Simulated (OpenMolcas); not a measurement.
Run report: SbNH₄, single-point calculation (part 1 of 2)

The run: single-point calculation of SbNH₄. Method and program: MN15-L/def2-SVP, RKS, in an applied electric field (OpenMolcas 26.06).

The geometry comes from this level: GFN2-xTB.

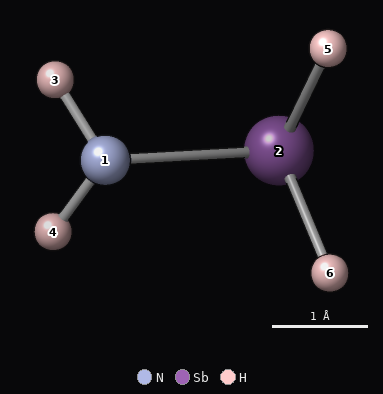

The structure (ball-and-stick view, seen on its broad side; atoms are numbered from 1 in the order of the input). Sticks mark near contacts. Bond lengths as drawn: H–N 1.01 Å, H–Sb 1.69 Å and N–Sb 2.04 Å.

Input
```
&GATEWAY
XBAS
N.def2-SVP
Sb.def2-SVP
H.def2-SVP
End of Basis
ZMAT
N1
Sb2 1 2.038883
H3 1 1.013905 2 110.17855
H4 1 1.01386 3 105.45972 2 -119.08408
H5 2 1.692092 1 89.63763 4 -168.91908
H6 2 1.692188 5 89.18353 1 -89.80334
End of ZMAT
RICD
aCD
&SEWARD
&FFPT
Dipole
Y 0.02
&SCF
KSDFT = 2
1.0 MGGA_X_MN15_L
1.0 MGGA_C_MN15_L
Iterations = 68
Core
NoDamp
PrOrbitals = 1 1
```

Run as:
```bash
export MOLCAS_MEM=300
pymolcas job.inp > job.log
```

The program's output
```
--- Start Module: gateway ---

                                              &GATEWAY

                       available to each process: 300 MB of memory, 1 thread

++    Symmetry information:
      ---------------------

                    Character Table for C1

                             E
                    a        1  x, y, xy, Rz, z, xz, Ry, yz, Rx, I
--

++    Basis set information:
      ----------------------

      Basis set label: N.DEF2-SVP.....

      Electronic valence basis set:
      ------------------
      Associated Effective Charge   7.000000 au
      Associated Actual Charge      7.000000 au
      Nuclear Model: Point charge

      Shell  nPrim  nBasis  Cartesian Spherical Contaminant
         s       7       3        X
         p       4       2        X
         d       1       1                 X

      Basis set label: SB.DEF2-SVP....ECP.

      Electronic valence basis set:
      ------------------
      Associated Effective Charge  23.000000 au
      Associated Actual Charge     51.000000 au
      Nuclear Model: Point charge

      Shell  nPrim  nBasis  Cartesian Spherical Contaminant
         s      10       4        X
         p       7       4        X
         d       6       2                 X

      Pseudo Potential specification:
      =======================================

      Number of Core Electrons:  28

      Potential  nTerms
           H       2
         s-H       4
         p-H       6
         d-H       6

      Effective Core Potential specification:
      =======================================

      Basis set label: H.DEF2-SVP.....

      Electronic valence basis set:
      ------------------
      Associated Effective Charge   1.000000 au
      Associated Actual Charge      1.000000 au
      Nuclear Model: Point charge

      Shell  nPrim  nBasis  Cartesian Spherical Contaminant
         s       4       2        X
         p       1       1        X
--

++    Molecular structure info:
      -------------------------

                    ************************************************
                    **** Cartesian Coordinates / bohr, angstrom ****
                    ************************************************

     Center  Label                x              y              z                     x              y              z
        1      N1               0.000000       0.000000       0.000000              0.000000       0.000000       0.000000
        2      SB2              0.000000       0.000000       3.852930              0.000000       0.000000       2.038883
        3      H3               1.798403       0.000000      -0.660919              0.951674       0.000000      -0.349743
        4      H4              -0.788993      -1.613754      -0.666356             -0.417517      -0.853962      -0.352620
        5      H5               0.826174       3.088950       3.832707              0.437192       1.634602       2.028181
        6      H6              -3.077100       0.870100       3.841668             -1.628331       0.460437       2.032923

                    ***************************************
                    *    InterNuclear Distances / bohr    *
                    ***************************************

               1 N1            2 SB2           3 H3            4 H4            5 H5            6 H6
    1 N1       0.000000
    2 SB2      3.852930        0.000000
    3 H3       1.916003        4.858919        0.000000
    4 H4       1.915918        4.863194        3.049401        0.000000
    5 H5       4.991375        3.197590        5.538910        6.705651        0.000000
    6 H6       4.998403        3.197772        6.693347        5.632694        4.489869        0.000000

                    *******************************************
                    *    InterNuclear Distances / angstrom    *
                    *******************************************

               1 N1            2 SB2           3 H3            4 H4            5 H5            6 H6
    1 N1       0.000000
    2 SB2      2.038883        0.000000
    3 H3       1.013905        2.571229        0.000000
    4 H4       1.013860        2.573492        1.613673        0.000000
    5 H5       2.641322        1.692092        2.931065        3.548478        0.000000
    6 H6       2.645041        1.692188        3.541966        2.980693        2.375936        0.000000

                    **************************************
                    *    Valence Bond Angles / degree    *
                    **************************************
                          Atom centers                 Phi
                      3 H3       1 N1       4 H4       105.46
--

            Nuclear Potential Energy             76.95193576 au

--- Stop Module: gateway /rc=_RC_ALL_IS_WELL_ ---

--- Start Module: seward ---

                                              &SEWARD

                       available to each process: 300 MB of memory, 1 thread

               SEWARD will generate:
                  Multipole Moment integrals up to order  2
                  Kinetic Energy integrals
                  Nuclear Attraction integrals (point charge)
                  One-Electron Hamiltonian integrals modified with ECP contributions
                  Velocity integrals
                  Pseudo Potential integrals
                  Orbital angular momentum around ( -0.0090   0.0170   3.3989 )
                  Velocity quadrupole around ( -0.0090   0.0170   3.3989 )
                  RI decomposed two-electron repulsion integrals stored Cholesky style
                   - aCD auxiliary basis
                   - CD Threshold:   1.00E-04

                   Integrals are discarded if absolute value <: 1.00E-14
                   Integral cutoff threshold is set to       <: 1.00E-16

            Nuclear Potential Energy             76.95193576 au

      Basis set specifications :
      Symmetry species         a
      Basis functions           60

--- Stop Module: seward /rc=_RC_ALL_IS_WELL_ ---

--- Start Module: ffpt ---

                                               &FFPT

                       available to each process: 300 MB of memory, 1 thread

      Header of the ONEINT file:
      --------------------------

      Cartesian coordinates in angstrom:
      -----------------------------------------------------
      No.  Label        X            Y            Z
      -----------------------------------------------------
       1   N1         0.00000000   0.00000000   0.00000000
       2   SB2        0.00000000   0.00000000   2.03888300
       3   H3         0.95167377   0.00000000  -0.34974331
       4   H4        -0.41751688  -0.85396179  -0.35262022
       5   H5         0.43719228   1.63460201   2.02818135
       6   H6        -1.62833115   0.46043714   2.03292301
      -----------------------------------------------------
      Nuclear repulsion energy =   76.95193576

      The following tasks will be executed:
      -------------------------------------

      FFPT    DIPO    COMP    COMP0   Y= 0.020000

--- Stop Module: ffpt /rc=_RC_ALL_IS_WELL_ ---

--- Start Module: scf ---

                                                &SCF

                       available to each process: 300 MB of memory, 1 thread

++    Input section:
      --------------

      Header of the integral files:

      Cartesian coordinates in angstrom:
      -----------------------------------------------------
      No.  Label        X            Y            Z
      -----------------------------------------------------
       1   N1         0.00000000   0.00000000   0.00000000
       2   SB2        0.00000000   0.00000000   2.03888300
       3   H3         0.95167377   0.00000000  -0.34974331
       4   H4        -0.41751688  -0.85396179  -0.35262022
       5   H5         0.43719228   1.63460201   2.02818135
       6   H6        -1.62833115   0.46043714   2.03292301
      -----------------------------------------------------
      Nuclear repulsion energy =   76.98727337
--

++    Orbital specifications:
      -----------------------

      Symmetry species               1
                                     a
      Frozen orbitals                0
      Aufbau                        17
      Start temperature = 0.500
      End temperature   = 0.010
      Temperature Factor= 0.460
      Deleted orbitals               0
      Total number of orbitals      60
      Number of basis functions     60
--

      Molecular charge                           0.000

      Numerical integration parameters
      --------------------------------
      Radial quadrature type:                         MHL
      Size of radial grid:                            75
      Lebedev angular grid:                           29
      Angular grid pruned with the crowding factor:  3.00E+00
                                 and fading factor:  6.00E+00
      Screening threshold for integral computation:   1.00E-11
      Radial quadrature accuracy:                     1.00E-25
      Maximum batch size:                             128
      AO values are stored on disk
      A smaller intermediate grid will be used the first few iterations.

      DFT functional specifications
      -----------------------------
      Using Libxc version: 6.2.2
      Please cite the following reference:
      S. Lehtola, C. Steigemann, M. J.T. Oliveira, and M. A.L. Marques.,  SoftwareX 7, 1–5 (2018) doi:10.1016/j.softx.2017.11.002

      * Minnesota MN15-L exchange functional
      * Minnesota MN15-L correlation functional

++    Optimization specifications:
      ----------------------------

      SCF Algorithm: LK-RI/DF
      LK screening threshold:                     4.50E-02
      Local-Exchange (LK) algorithm.
       - the density matrix is decomposed
      D(i)-D(i-1) density differences are used
      Number of density matrices in core                 5
      Maximum number of NDDO SCF iterations             68
      Maximum number of HF SCF iterations               68
      Threshold for SCF energy change             1.00E-09
      Threshold for density matrix                1.00E-04
      Threshold for Fock matrix                   1.50E-04
      Threshold for linear dependence             1.00E-09
      Threshold at which DIIS is turned on        1.50E-01
      Maximum depth in the DIIS procedure                5
      Maximum depth in the BFGS Hessian update          30
      Threshold at which QNR/C2DIIS is turned on  7.50E-02
      Threshold for Norm(delta) (QNR/C2DIIS)      1.00E-03
      All orbitals punched on: SCFORB
--

      Starting vectors from core diagonalization

 Modify the NQ grid!
```

The OpenMolcas run behind this (6 atoms in its input) needed 5.1 s (wall time) on one thread of Intel Xeon Platinum 8488C (Sapphire Rapids). The host was shared with other jobs.
